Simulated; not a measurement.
# Charge state +1 of V_Br-H2 in KBr (Fm-3m), part 2 of 2

How does the lattice of KBr (Fm-3m) respond to V_Br-H2 at charge +1, and which states lie at the filling edge? The model is a cell of 54 host atoms with 1 Br taken out and 2 H put in.

Plane-wave PAW DFT, PBEsol; relaxation and single points of a defect supercell at fixed charge in a uniform background.

So far: The structure; Relaxation, PBEsol.

### Step 2. Relaxation, PBEsol (continued)

Level of this step: plane-wave PAW DFT, PBEsol; relaxation of all atoms of a defect supercell at fixed charge in a uniform background; PAW set soft_1.

Step by step:

| step | energy less that of the first step (eV) | largest force component (eV/Å) |
| --- | --- | --- |
| 1 | 0.0000 | 4.5219 |
| 2 | -1.6468 | 1.9862 |
| 3 | -2.3025 | 0.3367 |
| 4 | -2.5235 | 0.2777 |
| 5 | -2.6373 | 0.2324 |
| 6 | -2.7214 | 0.1949 |
| 7 | -2.7955 | 0.1647 |
| 8 | -2.8608 | 0.1494 |
| 9 | -2.9438 | 0.1496 |
| 10 | -2.9916 | 0.2388 |
| 11 | -3.0649 | 0.1754 |
| 12 | -3.1128 | 0.0446 |
| 13 | -3.1340 | 0.0226 |
| 14 | -3.1451 | 0.0208 |
| 15 | -3.1510 | 0.0226 |
| 16 | -3.1518 | 0.0028 |
| 17 | -3.1518 | 0.0028 |
| 18 | -3.1518 | 0.0023 |

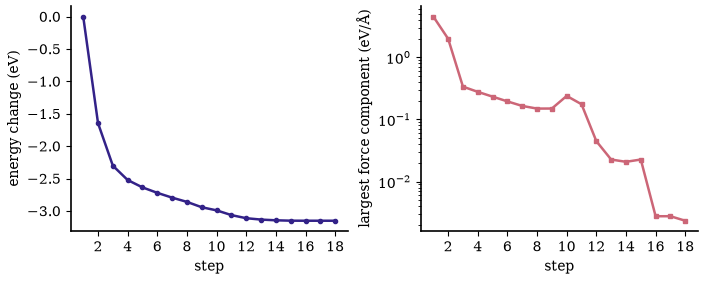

Energy and largest force along the relaxation.

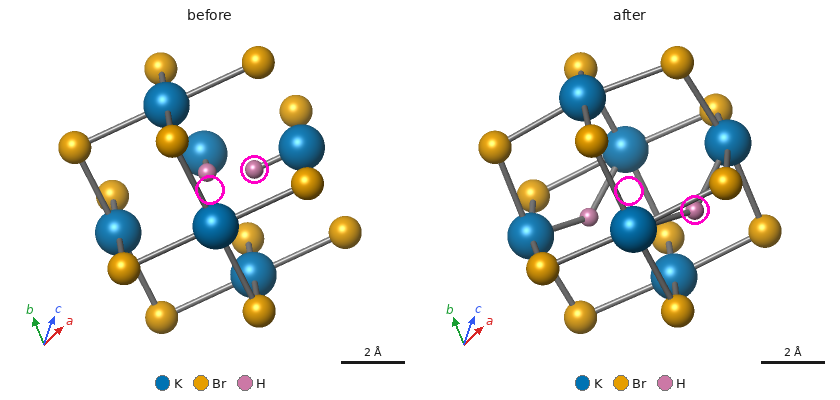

Before and after: the atoms that start within 5 Å of the centre. H54, which moves most, is ringed if it is among them. A ring with no atom in it marks the empty centre. Bonds to atoms that aren't drawn are left out.

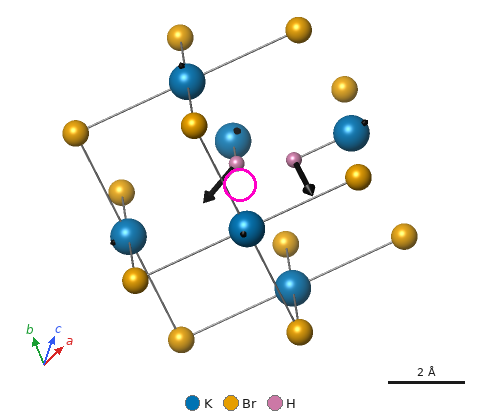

Displacements in the relaxation from the typed sites near the centre, scaled, the mean shift taken out; the longest in the cell stands for 1.96 Å. A ring marks the centre wherever it is empty. Bonds to atoms that aren't drawn are left out.

The atoms that moved most (Å, from the sites as typed, ahead of the random displacement, the mean shift of all atoms taken out):

```csv
atom,dx,dy,dz,length
H54,-0.901,0.204,-1.731,1.962
H55,-0.900,-1.731,0.204,1.961
K50,0.029,0.102,0.248,0.269
K46,0.029,0.247,0.101,0.269
K34,0.251,0.029,0.029,0.254
K32,0.028,-0.190,-0.044,0.197
K28,0.028,-0.043,-0.190,0.197
Br18,0.107,0.029,0.029,0.114
```

The largest force component ends at 0.0023 eV/Å, within the tolerance of 0.02 eV/Å. The energy fell by 3.15 eV, counted from the randomly displaced start.

Neighbours of the ideal centre at the end:

```
atom  distance (Å)
 H55         2.645
 H54         2.645
 K44         3.302
 K28         3.463
 K32         3.464
 K46         3.525
 K50         3.526
 K34         3.531
```

Neighbours of the added atoms: H54: Br24 2.24, K46 2.69, K28 2.69 Å; H55: Br31 2.24, K32 2.69, K50 2.69 Å.

### Step 3. Levels and charges at this geometry

Defect states can disperse in a cell of this size, so the energy is taken again at a 2×2×2 shifted mesh, on the relaxed structure. This run also reports how far each state near the gap is spread, and the spin density at the nuclei.

The sampling is now a 2×2×2 shifted mesh.

qp1_M2.point/input.yaml reads:

```yaml
crystal:
  checkpoint: "../qp1_M2.relax.run"
  host: checkpoint
total_charge: 1
basis:
  ecutwfc: 420
  xc_grid: 2
hamiltonian:
  xc: pbesol
  pseudopotentials: { kind: paw, paw: { folder: soft_1 }, xc_functional: pbe }
kpoints:
  mp_grid: { grid: [2, 2, 2], shift: [0.5, 0.5, 0.5] }
magnetization:
  spin_polarized: true
  initial_magnetization: 2
  spin_locking: { lock_magnetization: hard }
scf:
  occupations: { method: fermi_dirac, width: 0.01 }
  max_iter: 60
output:
  forces: true
  eigenvalues: true
  charged_corrections:
    epsilon: 2.62
    static_epsilon: 5.31
    defect_position: [0.5, 0.5, 0.5]
  eigenstates: { localisation: true }
  populations: true
  efg: {}
  band_densities: [{ bands: [v1, v1] }, { bands: [c1, c1] }]
  write_density: true
  write_potential: true
  volumetric_format: npy
  elf: true
checkpoint:
  read: "../qp1_M2.relax.run"
  write: "../qp1_M2.point.run"
  compress: false
  write_wavefunctions: false
  write_every: 100000
```

Launch:

```sh
$ dft run input.yaml --threads 4 --pin off --max-ram 15073MiB --backend cpu --events-out ev --progress --plain --runs-dir out
```

Numbers of over 12 decimals in the logs are rounded to 6 here.

The program printed:

```text
[...]
crystal.checkpoint: the structure is that of <dir>, a `relax` run, at its step 18: its result, under pbesol at a charge of 1 e; 55 atoms read, 0 with a starting moment; crystal.structure_sha256 for this input is
[...]
Crystal: 55 atoms, lattice volume = 1896.768 Å³
Basis set: ecut = 420 eV, 37117 PW (Γ), exchange–correlation on 192×192×192 points (8 copies of the dense FFT grid, shifted against one another)
Bands: 269, of which v1, the nominal top of the filled ones, is band 213 counted from 1 (212 counted from 0)
Symmetry: 1 space group operations
[...]
k-points: 4 of 8 (time reversal used)
[...]
Stability of the state it starts from, as read at its close in the collinear treatment: not read negative (Ritz values of 1 − χ₀K, real part plus size of imaginary part, from 0.91 to 1.0, by its mixing steps under no symmetry); [...]
Starting moments: Σ|m| = 2 μB on 55 of 55 sites; this step starts from the density that it was given
[...]
iter 1 solved again at ethr=4.50e-8 eV; its pass at ethr=3.10e-3 eV (dr2=1.91e-4 eV) is discarded
[...]
SCF iter   5: F=-112203.585558 eV  HF=-112203.585558 eV  |F-HF|=1.18e-8  |Δ(HF+E_count)|=   2.33e-7  Δρ=3.52e-7 (↑3.05e-7 ↓3.52e-7)  dr2=1.63e-8  dr2_m=2.16e-10  M=2.000 μB ∫|m|=2.089 μB  ethr=2.35e-11  ⟨swp⟩=22.2  Hψ=17848  notcnv=0
SCF 1 converged in 5 iterations: F = -112203.585558 eV  dr2 = 1.63e-8
[...]
WARN: The input density's exchange-correlation potential varies sharply where the density is thin. Do not read a vacuum level from v_tot or v_xc, or from such a field of the output density. [...]
SCF converged after 5 iterations
Magnetization: 2.0000 μB (214.0000 up, 212.0000 down)
Absolute magnetization: 2.0824 μB (∫|ρ↑−ρ↓|, with the PAW one-centre terms)
[...]
Per-site moments (μB) at R_I (Å): [(3.729492513526809e-5, 1.324666), (0.00202688, 1.341836), (0.000298373, 1.349770), [... 52 left out ...]
Free energy (F): -112203.585558 eV
[...]
Internal energy: -112203.585558 eV  (E = F + TS)
E sigma→0 (E₀):  -112203.585558 eV
Fermi energy:    2.921869 (↑ 3.912179, ↓ 2.349406) eV
[...]
--- Forces (eV/Å), atoms counted from 1 ---
  atom   1  K     -0.00041642     0.00026293     0.00037709
  atom   2  Br     0.00110416    -0.00093593    -0.00091058
  [... 21 atoms left out ...]
  atom  24  Br    -0.00078933     0.00292845    -0.00166380
  [... 3 atoms left out ...]
  atom  28  K      0.00066026     0.00122998     0.00005437
  [... 2 atoms left out ...]
  atom  31  Br    -0.00014935    -0.00280416     0.00408829
  atom  32  K      0.00056496     0.00032894     0.00125900
  [... 1 atom left out ...]
  atom  34  K     -0.00088383    -0.00076361    -0.00081286
  [... 9 atoms left out ...]
  atom  44  K      0.00026308     0.00014885     0.00029222
  [... 1 atom left out ...]
  atom  46  K     -0.00078551    -0.00046875    -0.00182465
  [... 3 atoms left out ...]
  atom  50  K     -0.00101042    -0.00217248    -0.00098960
  [... 3 atoms left out ...]
  atom  54  H      0.00251141    -0.00327540     0.00284958
  atom  55  H      0.00230578     0.00397283    -0.00384080
  max |Σ_I F_I| component: 2.23e-5 eV/Å
--- PAW observables at the nuclei: V_zz in 10²¹ V/m², potentials from the cell's mean, atoms counted from 1 ---
  [... 46 lines on atoms farther from the defect left out ...]
  atom  24  Br V_zz =   +17.148966   η = 0.0466   by run symmetry: allowed
            electrostatic potential = -4904.145014 V   contact ρ = 300931.099627 e/Å³   contact ρ_s (e/Å³): all electrons +2.786307, valence +2.759036
  [... 6 lines on atoms farther from the defect left out ...]
  atom  28  K  V_zz =    +1.046946   η = 0.3266   by run symmetry: allowed
[...]
atom  31  Br V_zz =   +17.183230   η = 0.0467   by run symmetry: allowed
[...]
atom  32  K  V_zz =    +1.045516   η = 0.3269   by run symmetry: allowed
[...]
atom  34  K  V_zz =    +1.386033   η = 0.0273   by run symmetry: allowed
[...]
atom  44  K  V_zz =    +1.264814   η = 0.0784   by run symmetry: allowed
[...]
atom  46  K  V_zz =    +1.044786   η = 0.3291   by run symmetry: allowed
[...]
atom  50  K  V_zz =    +1.043299   η = 0.3288   by run symmetry: allowed
[...]
atom  54  H  V_zz =    +0.114892   η = 0.9856   by run symmetry: allowed
[...]
atom  55  H  V_zz =    +0.114994   η = 0.9801   by run symmetry: allowed
[...]
--- Charged-cell corrections in eV (Makov–Payne, q = +1.000 e, ε = 2.620 of the electrons, 5.310 with the ions) ---
[...]
E_corr1          = +0.641193  (monopole, q²α_M/2εL)
  F Makov-Payne    = n/a  (the rows are of the electrons' constant alone; dft place-levels tells what screens the charge)
[...]
--- Band table (eV; the first three rows and the last of 8) ---
[...]
[... further k-points left out ...]
--- Löwdin populations: 55 sites ---
  site symbol       q [e]    m [muB]
     0      K      8.2804     0.0000
     1     Br      7.6579     0.0019
  [... 21 atoms left out ...]
    23     Br      7.5141     0.2017
  [... 3 atoms left out ...]
    27      K      8.2660     0.0094
  [... 2 atoms left out ...]
    30     Br      7.5137     0.2021
    31      K      8.2660     0.0094
  [... 1 atom left out ...]
    33      K      8.2588     0.0008
  [... 9 atoms left out ...]
    43      K      8.2733     0.0162
  [... 1 atom left out ...]
    45      K      8.2660     0.0094
  [... 3 atoms left out ...]
    49      K      8.2660     0.0094
  [... 3 atoms left out ...]
    53      H      1.1417     0.6944
    54      H      1.1419     0.6940
  spilling = 0.003500 (of n_electrons = 426.000000)
--- Band densities, each state counted as filled ---
  window                                       electrons  max residual (eV)  cut levels
  bands: [v1, v1]                    1.000000 + 1.000000             9.1e-5           0
  bands: [c1, c1]                    1.000000 + 1.000000             7.1e-5           0
```

It took 5.9 min on 4 threads of Arm Neoverse V1, shared host; peak memory 9.2 GiB; 22 min of CPU time.

Under PBEsol at a 2×2×2 shifted mesh the largest force component on this structure is 0.00 eV/Å.

From eigenstates.tsv, first k-point; energies on the run's zero. The participation number counts the atoms that a state is spread over, of 55; bands count from 0.

```csv
spin,band,energy (eV),occupation,participation,largest share on,share
down,206,0.877,1.00,16.6,Br35,0.14
down,207,0.887,1.00,16.3,Br20,0.13
down,208,0.911,1.00,13.8,Br37,0.11
down,209,0.958,1.00,23.2,Br53,0.08
down,210,1.036,1.00,24.4,Br35,0.07
down,211,1.042,1.00,23.1,Br47,0.07
down,212,3.652,0.00,5.2,H54,0.30
down,213,3.980,0.00,4.5,H55,0.32
down,214,5.719,0.00,52.2,K34,0.04
down,215,6.401,0.00,17.4,K34,0.14
down,216,6.713,0.00,50.8,K28,0.03
up,208,0.910,1.00,13.4,Br37,0.12
up,209,0.952,1.00,22.5,Br53,0.09
up,210,1.032,1.00,23.7,Br35,0.07
up,211,1.039,1.00,22.8,Br47,0.07
up,212,1.977,1.00,6.0,H54,0.23
up,213,2.183,1.00,5.4,H55,0.24
up,214,5.632,0.00,49.0,K34,0.05
up,215,6.237,0.00,17.8,H54,0.12
up,216,6.689,0.00,51.3,K28,0.03
up,217,6.994,0.00,35.6,K44,0.07
up,218,7.067,0.00,52.1,K28,0.03
```

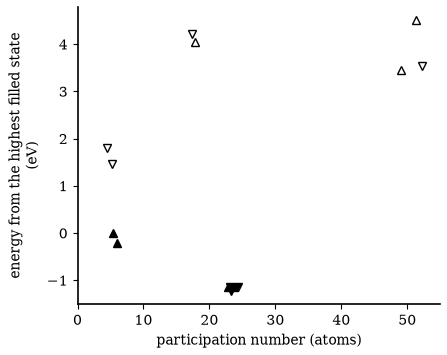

States next to the filling edge at the first k-point: energy against spread. Filled marks are occupied, open marks empty; triangles up and down are the spins.

Under PBEsol at the first k-point of a 2×2×2 shifted mesh, the highest filled state is spin up, spread over 5 of 55 atoms, and the lowest empty one, 1.47 eV above it, is spin down, spread over 5 of 55 atoms.

Valence electrons by atom (Löwdin), nearest atoms first, with the excess over far atoms of the same element, which can also hold differences between inequivalent host sites (the log counts sites from 0):

| atom | distance from the centre (Å) | electrons | excess |
| --- | --- | --- | --- |
| H55 | 2.65 | 1.142 | - |
| H54 | 2.65 | 1.142 | - |
| K44 | 3.30 | 8.273 | -0.004 |
| K28 | 3.46 | 8.266 | -0.011 |
| K32 | 3.46 | 8.266 | -0.011 |
| K46 | 3.53 | 8.266 | -0.011 |
| K50 | 3.53 | 8.266 | -0.011 |
| K34 | 3.53 | 8.259 | -0.018 |

The largest moments in the atoms' spheres: H54 0.52, H55 0.52, Br31 0.12, Br24 0.12, Br39 0.02, Br22 0.02 μB.

Isotropic hyperfine couplings from the contact spin densities (Fermi contact term with core polarisation, no dipolar part), the largest:

```
atom  isotope  distance from the centre (Å)  contact spin density (e/Å³)  A (MHz)
 H54       1H                          2.65                         1.54    509.8
 H55       1H                          2.65                         1.54    509.5
Br31     79Br                          4.53                         2.80    232.9
Br24     79Br                          4.53                         2.79    232.0
Br39     79Br                          4.60                        0.200     16.7
Br43     79Br                          4.60                        0.200     16.6
Br22     79Br                          4.55                        0.199     16.6
Br26     79Br                          4.55                        0.199     16.6
 Br2     79Br                          8.00                       0.0261      2.2
Br20     79Br                          8.01                       0.0259      2.2
```

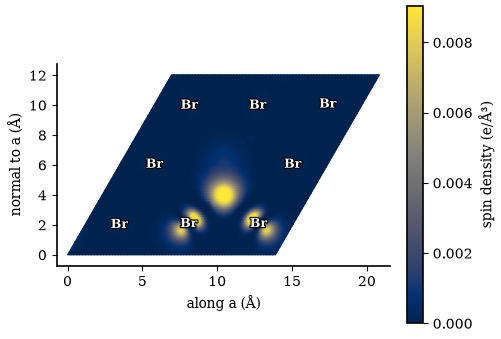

Spin density in the ac plane at fractional y = 0.500, through the centre, with atoms of Br within 0.45 Å of it.

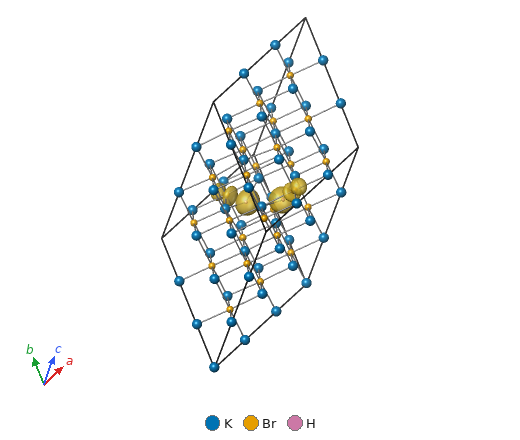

Surface of spin density = 0.021 e/Å³, which holds about 70 % of the integral of its size. Bonds to atoms that aren't drawn are left out. H lies hidden behind other atoms in this view.

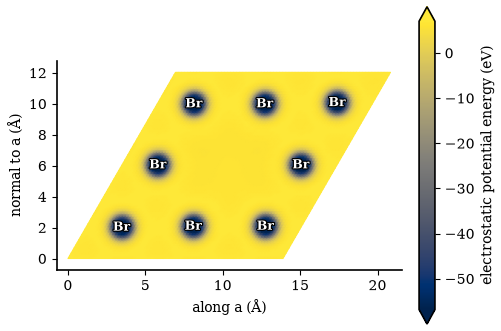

Electrostatic potential energy in the ac plane at fractional y = 0.500, through the centre, with atoms of Br within 0.45 Å of it. With pseudopotentials it is smooth inside the atoms' cores, unlike the true potential.

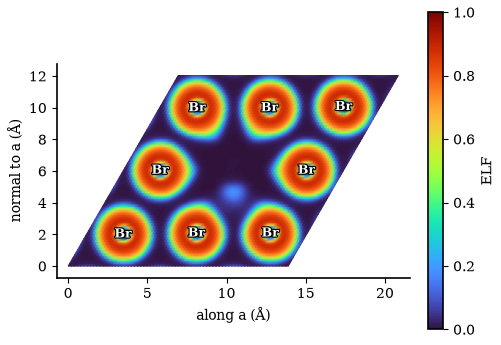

ELF in the ac plane at fractional y = 0.500, through the centre, with atoms of Br within 0.45 Å of it. It is the smooth field of the valence electrons, not physical close to the nuclei.

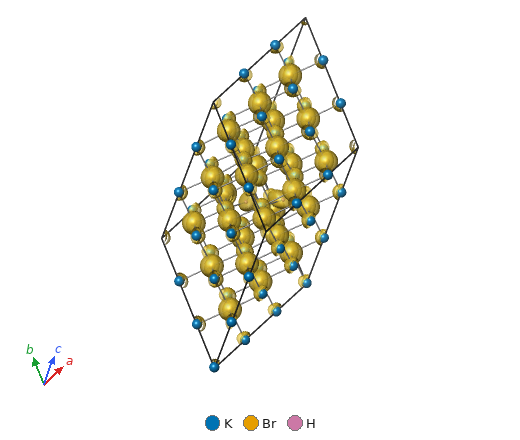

Surface of ELF = 0.85. Bonds to atoms that aren't drawn are left out. H lies hidden behind other atoms in this view.

From the caveats of place-levels on the PBEsol run of this state at a 2×2×2 shifted mesh, each cut to its opening words:

- charge +1 (2 μB): it parts from the run at its places by a charge that spreads by about 2.6 Å along one vector (2 Å or more is wide), by its potential at epsilon 2.62, taken for [...]
- charge +1 (2 μB): its alignment with the host at atomic sites is doubtful: the cell is too small to show whether the defect's potential has decayed: take a larger one
- charge +1 (2 μB): flagged: stability check not made

### Step 4. Summary of results

| Item | Value |
| --- | --- |
| charge | +1 |
| total moment | 2.00 μB, locked in the input |
| energy over the lowest state of this charge, uncorrected | 4.21 eV |
| energy gained in the first finished relaxation of this state as set up | 3.15 eV, from the start as set up |
| largest displacement from the places given at the start | 1.96 Å |
| atoms nearest to the centre | H 2.65, H 2.65, K 3.30, K 3.46, K 3.46, K 3.53, K 3.53, K 3.53 Å |
| correction by place-levels, image charge and alignment (PBEsol) | 0.19 eV |
| highest filled state at the first k-point | spin up, spread over 5 of 55 atoms |
| lowest empty state at the first k-point | 1.47 eV above it, spin down, spread over 5 of 55 atoms |
| largest moment in an atom's sphere | 0.52 μB on H54; 1 other comes within a tenth of that |
| largest contact hyperfine coupling | 510 MHz (1H, H54) |

**Reading.** At charge +1 the cell relaxes by 3.15 eV from its start (a figure that depends in part on that start) in its first finished relaxation; after the last one (PBEsol) atoms stand up to 1.96 Å from the places given at the start; at the first k-point the highest filled state is spread over 5 of 55 atoms and the lowest empty one lies 1.47 eV above it. place-levels (PBEsol) holds charge +1 at 0 μB (lowest) and 2 μB (4.21 eV over the lowest), and puts (+1/0) at 3.80 eV above the valence top, with a gap of 4.34 eV. Another run of this charge, with another spin or start, lies 4.21 eV lower under PBEsol at a 2×2×2 shifted mesh, so this is not the ground state. The energy fell by 3.152 eV from the randomly displaced start; against the sites as typed, H54 ends farthest off, by 1.96 Å, once the mean shift is taken out. Keep in mind: PBEsol makes the gap too small and tends to spread out bound carriers.

[Logs are printed without paths, hosts, clocks, repeated set-up lines and the standing remarks that a program may print on its own settings, such as how far it seeks lower states.]

[Hosts, paths, dates, database ids (printed as entryN), source tags and the programs' standing remarks are cut or masked in the printed files.]

[A defect's name tells the site on which it was built; relaxed atoms can leave that site.]

[For some hosts the program warned that the k-mesh of the response run may be too coarse for force constants and the static dielectric constant; such warnings are not shown here.]
